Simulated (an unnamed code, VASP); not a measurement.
# Cu4HCI4 in two plane-wave programs

Wanted: the spread between two codes on one cell, functional and k mesh.

Main program and level: unnamed code; plane waves, with VASP 6.6.1 beside it; single point at PBE with D3(BJ).

The database entry behind the starting cell differs from later determinations by our own check (about 0.15 % long (mineral sample)), so it need not match the best structure at ambient conditions.

## Step 1: The starting structure

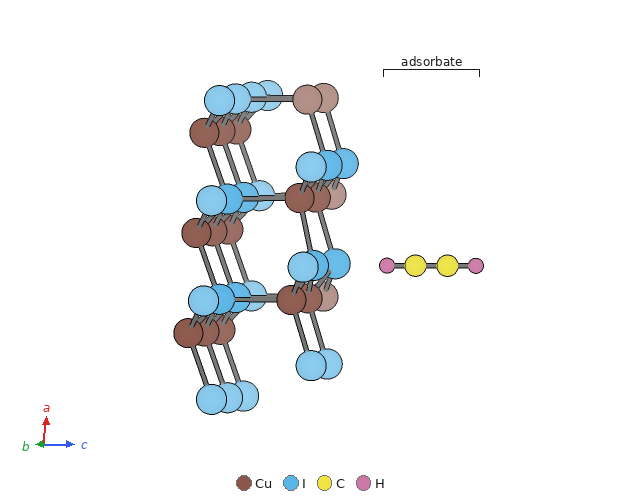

The starting structure, seen from the side, with the c axis across the page (copper brown, iodine blue, carbon yellow, hydrogen pink). Some periodic images of atoms are drawn too.

The cell holds 20 atoms: 8 Cu, 8 I, 2 C and 2 H. Its edges and angles: a = 8.574 Å, b = 8.574 Å, c = 25.698 Å, α = 90.0°, β = 90.0°, γ = 120.0°. It derives from CuI. C2H2 (upright) over a top site of the (1 1 1) slab of CuI, cut from the database cell (so at first; earlier steps may have moved the atoms). Vacuum lies along c.

## Step 2: VASP: single point, PBE with D3(BJ)

With cell and atoms fixed, the geometry can't cause a difference; cores, projectors, grids and the points listed under the comparison can.

Lines of VASP's logs that name or quote its potential files are left out.

INCAR reads:

```
SYSTEM = Cu4HCI4
PREC = Normal
ENCUT = 400
EDIFF = 1E-06
NELM = 120
ISMEAR = 0
SIGMA = 0.05
LREAL = Auto
ALGO = Fast
GGA = PE
IVDW = 12
NBANDS = 121
LORBIT = 11
LWAVE = .FALSE.
LCHARG = .TRUE.
NCORE = 4
IDIPOL = 3
LDIPOL = .TRUE.
DIPOL = 0.5 0.5 0.442
LVHAR = .TRUE.
LVACPOTAV = .TRUE.
NEDOS = 1500
```

POSCAR reads:

```
Cu4HCI4
1.0
    8.5743768287      0.0000000000      0.0000000000
   -4.2871884143      7.4256281552      0.0000000000
    0.0000000000      0.0000000000     25.6976933526
Cu I C H
8 8 2 2
Direct
    0.5000000000      0.0000000000      0.3074205900
    0.5000000000      0.5000000000      0.3074205900
    0.0000000000      0.0000000000      0.3074205900
    0.0000000000      0.5000000000      0.3074205900
    0.6726371913      0.8363349307      0.4471912135
    0.6666314946      0.3333707684      0.4475629459
    0.1636782537      0.8363162804      0.4471867156
    0.1636355459      0.3273336433      0.4471843569
    0.1666666700      0.8333333300      0.3414749500
    0.1666666700      0.3333333300      0.3414749500
    0.6666666700      0.8333333300      0.3414749500
    0.6666666700      0.3333333300      0.3414749500
    0.3333125870      0.6666333691      0.4675248569
    0.3334038495      0.1666919485      0.4760462121
    0.8333250807      0.6665953033      0.4760396827
    0.8333649826      0.1667080142      0.4760877513
    0.3333315795      0.6666715902      0.6644898868
    0.3333325064      0.6666905917      0.6174924999
    0.3333390691      0.6666595843      0.7061765723
    0.3333320421      0.6666724032      0.5757135443
```

KPOINTS reads:

```
Automatic mesh
0
Gamma
2 2 1
0 0 0
```

The projector-augmented-wave data sets are Cu, I, C and H (PBE family, release 64).

The run is started by

```bash
> mpirun -np 4 vasp_std
```

Numbers of over 12 decimals in the logs are rounded to 6 here.

What it wrote:

```text
[banner, memory and clock lines left out]
running    4 mpi-ranks, on    1 nodes
 distrk:  each k-point on    4 cores,    1 groups
 distr:  one band on    4 cores,    1 groups

 POSCAR found type information on POSCAR CuI C H
 POSCAR found :  4 types and      20 ions
 LDA part: xc-table for (Slater+PW92), standard interpolation
 POSCAR, INCAR and KPOINTS ok, starting setup
 FFT: planning ... GRIDC
 FFT: planning ... GRID_SOFT
 FFT: planning ... GRID
 WAVECAR not read
 entering main loop
       N       E                     dE             d eps       ncg     rms          rms(c)
DAV:   1     0.113247452540E+04    0.11325E+04   -0.43162E+04   968   0.812E+02
DAV:   2     0.907782166710E+02   -0.10417E+04   -0.94562E+03  1061   0.222E+02
DAV:   3    -0.591374379942E+02   -0.14992E+03   -0.14706E+03  1360   0.104E+02
DAV:   4    -0.705435945487E+02   -0.11406E+02   -0.11346E+02  1472   0.323E+01
DAV:   5    -0.708097067234E+02   -0.26611E+00   -0.26589E+00  1472   0.492E+00    0.165E+01
RMM:   6    -0.663943676036E+02    0.44153E+01   -0.25203E+01  1242   0.266E+01    0.992E+00
RMM:   7    -0.652517643354E+02    0.11426E+01   -0.81795E+00  1276   0.168E+01    0.594E+00
RMM:   8    -0.650731465927E+02    0.17862E+00   -0.17352E+00  1354   0.360E+00    0.199E+00
RMM:   9    -0.650612806796E+02    0.11866E-01   -0.42822E-01  1308   0.343E+00    0.116E+00
RMM:  10    -0.650476935893E+02    0.13587E-01   -0.15905E-01  1329   0.184E+00    0.257E-01
RMM:  11    -0.650538292255E+02   -0.61356E-02   -0.73593E-02  1431   0.549E-01    0.222E-01
RMM:  12    -0.650536383078E+02    0.19092E-03   -0.87396E-03  1373   0.383E-01    0.143E-01
RMM:  13    -0.650546408269E+02   -0.10025E-02   -0.42055E-03  1300   0.306E-01    0.123E-01
RMM:  14    -0.650557748636E+02   -0.11340E-02   -0.18206E-03  1369   0.145E-01    0.679E-02
[...]
RMM:  23    -0.650588861787E+02   -0.40258E-04   -0.27444E-06  1064   0.543E-03    0.234E-03
RMM:  24    -0.650588992278E+02   -0.13049E-04   -0.10431E-06  1003   0.360E-03    0.192E-03
RMM:  25    -0.650589270729E+02   -0.27845E-04   -0.87320E-07  1026   0.359E-03    0.145E-03
RMM:  26    -0.650589452137E+02   -0.18141E-04   -0.76444E-07  1010   0.275E-03    0.899E-04
RMM:  27    -0.650589470670E+02   -0.18533E-05   -0.22819E-07   937   0.191E-03    0.546E-04
RMM:  28    -0.650589522810E+02   -0.52140E-05   -0.19838E-07   962   0.164E-03    0.603E-04
RMM:  29    -0.650589534028E+02   -0.11218E-05   -0.82586E-08   914   0.118E-03    0.270E-04
RMM:  30    -0.650589534891E+02   -0.86326E-07   -0.31254E-08   804   0.815E-04
|                                                                             |
|           W    W    AA    RRRRR   N    N  II  N    N   GGGG   !!!           |
|           W    W   A  A   R    R  NN   N  II  NN   N  G    G  !!!           |
|           W    W  A    A  R    R  N N  N  II  N N  N  G       !!!           |
|           W WW W  AAAAAA  RRRRR   N  N N  II  N  N N  G  GGG   !            |
|           WW  WW  A    A  R   R   N   NN  II  N   NN  G    G                |
|           W    W  A    A  R    R  N    N  II  N    N   GGGG   !!!           |
|                                                                             |
|     Did not find any points to average over, which means that no vacuum     |
|     field-free region was found. Please increase the size of  your cell     |
|     in the dimension of the dipole correction to obtain accurate            |
|     workfunction values.                                                    |
|                                                                             |

   1 F= -.68998681E+02 E0= -.68998681E+02  d E =-.258768E-11
```

Hardware: 4 MPI ranks of Intel Xeon 6975P-C (Granite Rapids), shared host.

Parts of OUTCAR (step 2):

```text
ion  position               nearest neighbor table
   1  0.500  0.000  0.307-  12 2.63   9 2.63  11 2.63
   2  0.500  0.500  0.307-  11 2.63  10 2.63  12 2.63
   3  0.000  0.000  0.307-  10 2.63  11 2.63   9 2.63
   4  0.000  0.500  0.307-   9 2.63  12 2.63  10 2.63
   5  0.673  0.836  0.447-  16 2.56  15 2.56  13 2.57  11 2.72
   6  0.667  0.333  0.448-  15 2.58  14 2.58  16 2.58  12 2.73
   7  0.164  0.836  0.447-  15 2.56  14 2.56  13 2.57   9 2.72
   8  0.164  0.327  0.447-  16 2.56  14 2.56  13 2.57  10 2.72
   9  0.167  0.833  0.341-   4 2.63   1 2.63   3 2.63   7 2.72
  10  0.167  0.333  0.341-   3 2.63   2 2.63   4 2.63   8 2.72
  11  0.667  0.833  0.341-   2 2.63   3 2.63   1 2.63   5 2.72
  12  0.667  0.333  0.341-   1 2.63   4 2.63   2 2.63   6 2.73
  13  0.333  0.667  0.468-   8 2.57   7 2.57   5 2.57
  14  0.333  0.167  0.476-   7 2.56   8 2.56   6 2.58
  15  0.833  0.667  0.476-   7 2.56   5 2.56   6 2.58
  16  0.833  0.167  0.476-   8 2.56   5 2.56   6 2.58
  17  0.333  0.667  0.664-  19 1.07  18 1.21
  18  0.333  0.667  0.617-  20 1.07  17 1.21
  19  0.333  0.667  0.706-  17 1.07
  20  0.333  0.667  0.576-  18 1.07

  LATTYP: Found a hexagonal cell.
 ALAT       =     8.5743768287
 C/A-ratio  =     2.9970333548

 Subroutine GETGRP returns: Found  1 space group operations
 (whereof  1 operations were pure point group operations)

The static configuration has the point symmetry C_1 .

 Found      4 irreducible k-points:

   k-points           NKPTS =      4   k-points in BZ     NKDIM =      4   number of bands    NBANDS=    121

   dimension x,y,z NGX =    42 NGY =   42 NGZ =  126
   dimension x,y,z NGXF=    84 NGYF=   84 NGZF=  252

   ENCUT  =  400.0 eV  29.40 Ry    5.42 a.u.  13.98 13.98 41.91*2*pi/ulx,y,z

   NELECT =     154.0000    total number of electrons

 k-points in reciprocal lattice and weights: Automatic mesh
   0.00000000  0.00000000  0.00000000       0.250
   0.50000000 -0.00000000  0.00000000       0.250
   0.00000000  0.50000000  0.00000000       0.250
   0.50000000  0.50000000  0.00000000       0.250

 dipolmoment           0.000000      0.000000      0.612092 electrons x Angstroem

 average (electrostatic) potential at core
       1 -72.7298       2 -72.7299       3 -72.7128       4 -72.7298       5 -72.1395
       6 -72.0994       7 -72.1402       8 -72.1402       9 -99.2401      10 -99.2402
      11 -99.2401      12 -99.2554      13 -98.0409      14 -98.0200      15 -98.0201
      16 -98.0195      17 -55.5580      18 -55.5203      19 -40.1626      20 -40.0584

 E-fermi :  -1.5956

 k-point     1 :       0.0000    0.0000    0.0000
  band No.  band energies     occupation
    ...
     73      -2.8521      2.00000
     74      -2.7755      2.00000
     75      -2.7754      2.00000
     76      -1.8325      2.00000
     77      -1.8322      2.00000
     78      -1.0851      0.00000
     79      -0.4521      0.00000
     80      -0.4519      0.00000
     81      -0.4159      0.00000
     82       0.2588      0.00000
    ...

 k-point     2 :       0.5000   -0.0000    0.0000
  band No.  band energies     occupation
    ...
     73      -2.8090      2.00000
     74      -2.7883      2.00000
     75      -2.7697      2.00000
     76      -2.3982      2.00000
     77      -2.3777      2.00000
     78      -0.5644      0.00000
     79      -0.5385      0.00000
     80      -0.2359      0.00000
     81      -0.2164      0.00000
     82       1.1139      0.00000
    ...

 k-point     3 :       0.0000    0.5000    0.0000
  band No.  band energies     occupation
    ...
     73      -2.8090      2.00000
     74      -2.7882      2.00000
     75      -2.7697      2.00000
     76      -2.3979      2.00000
     77      -2.3779      2.00000
     78      -0.5644      0.00000
     79      -0.5384      0.00000
     80      -0.2359      0.00000
     81      -0.2163      0.00000
     82       1.1139      0.00000
    ...

 Edisp (eV)   -3.93973

  Total      -5.61698    -5.62133    -3.02952     0.00016     0.00086    -0.00466
  in kB      -5.50027    -5.50453    -2.96657     0.00016     0.00085    -0.00456
  external pressure =       -4.66 kB  Pullay stress =        0.00 kB

  energy-cutoff  :      400.00
  volume of cell :     1636.18
      direct lattice vectors                 reciprocal lattice vectors
     8.574376829  0.000000000  0.000000000     0.116626551  0.067334371  0.000000000
    -4.287188414  7.425628155  0.000000000     0.000000000  0.134668742  0.000000000
     0.000000000  0.000000000 25.697693353     0.000000000  0.000000000  0.038913998

 POSITION                                       TOTAL-FORCE (eV/Angst)
 -----------------------------------------------------------------------------------
      4.28719      0.00000      7.90000        -0.000069     -0.002636      0.802879
      2.14359      3.71281      7.90000        -0.002356      0.001371      0.802935
      0.00000      0.00000      7.90000        -0.000028      0.000024      0.789365
     -2.14359      3.71281      7.90000         0.002238      0.001394      0.802903
      2.18192      6.21031     11.49178         0.012194      0.006928      0.018796
      4.28673      2.47549     11.50134         0.003100     -0.001983      0.031763
     -2.18201      6.21017     11.49167        -0.011078      0.007047      0.018172
     -0.00027      2.43066     11.49161         0.001835     -0.013449      0.018102
     -2.14359      6.18802      8.77512        -0.047636      0.027586     -0.858278
      0.00000      2.47521      8.77512         0.000121     -0.055547     -0.858078
      2.14359      6.18802      8.77512         0.048085      0.027774     -0.857598
      4.28719      2.47521      8.77512         0.000493     -0.000296     -0.764002
     -0.00004      4.95017     12.01431         0.001113      0.001746      0.012284
      2.14409      1.23779     12.23329         0.030415      0.017834     -0.014375
      4.28742      4.94989     12.23312        -0.001933     -0.034841     -0.013505
      6.43088      1.23791     12.23436        -0.036892      0.017261     -0.018787
     -0.00004      4.95046     17.07586         0.000187      0.000060      0.061685
     -0.00011      4.95060     15.86813         0.000396     -0.000622      0.004777
      0.00008      4.95037     18.14711        -0.000048      0.000044     -0.020783
     -0.00004      4.95046     14.79451        -0.000138      0.000303      0.041743
 -----------------------------------------------------------------------------------
    total drift:                               -0.001702      0.000678      0.019514

  FREE ENERGIE OF THE ION-ELECTRON SYSTEM (eV)
  ---------------------------------------------------
  free  energy   TOTEN  =       -68.9986805900 eV

  energy  without entropy=      -68.9986805900  energy(sigma->0) =      -68.99868059

 vacuum level on the upper side and lower side of the slab         3.267         1.526

 total charge
# of ion       s       p       d       tot
------------------------------------------
    1        0.320   0.196   9.352   9.869
    2        0.320   0.196   9.352   9.869
    3        0.321   0.197   9.351   9.869
    4        0.320   0.196   9.352   9.869
    5        0.342   0.277   9.318   9.937
    6        0.338   0.268   9.319   9.925
    7        0.343   0.277   9.318   9.937
    8        0.343   0.277   9.318   9.937
    9        1.501   2.732   0.052   4.285
   10        1.501   2.732   0.052   4.285
   11        1.501   2.732   0.052   4.285
   12        1.501   2.732   0.051   4.283
   13        1.491   2.796   0.043   4.330
   14        1.493   2.781   0.042   4.317
   15        1.493   2.781   0.042   4.317
   16        1.493   2.781   0.042   4.316
   17        0.908   1.749   0.000   2.657
   18        0.911   1.747   0.000   2.657
   19        0.623   0.050   0.000   0.673
   20        0.619   0.052   0.000   0.671
--------------------------------------------------
tot         17.680  27.551  75.057 120.288

[... 1 further part left out ...]
```

[end of part 1 of 2]

[Lines on the potential files, build, host, timing and source positions are cut from VASP's logs without a mark.]

[Logs are printed without paths, hosts, clocks, repeated set-up lines and the standing remarks that a program may print on its own settings, such as how far it seeks lower states.]

[Hosts, paths, dates, database ids (printed as entryN), source tags and the programs' standing remarks are cut or masked in the printed files.]
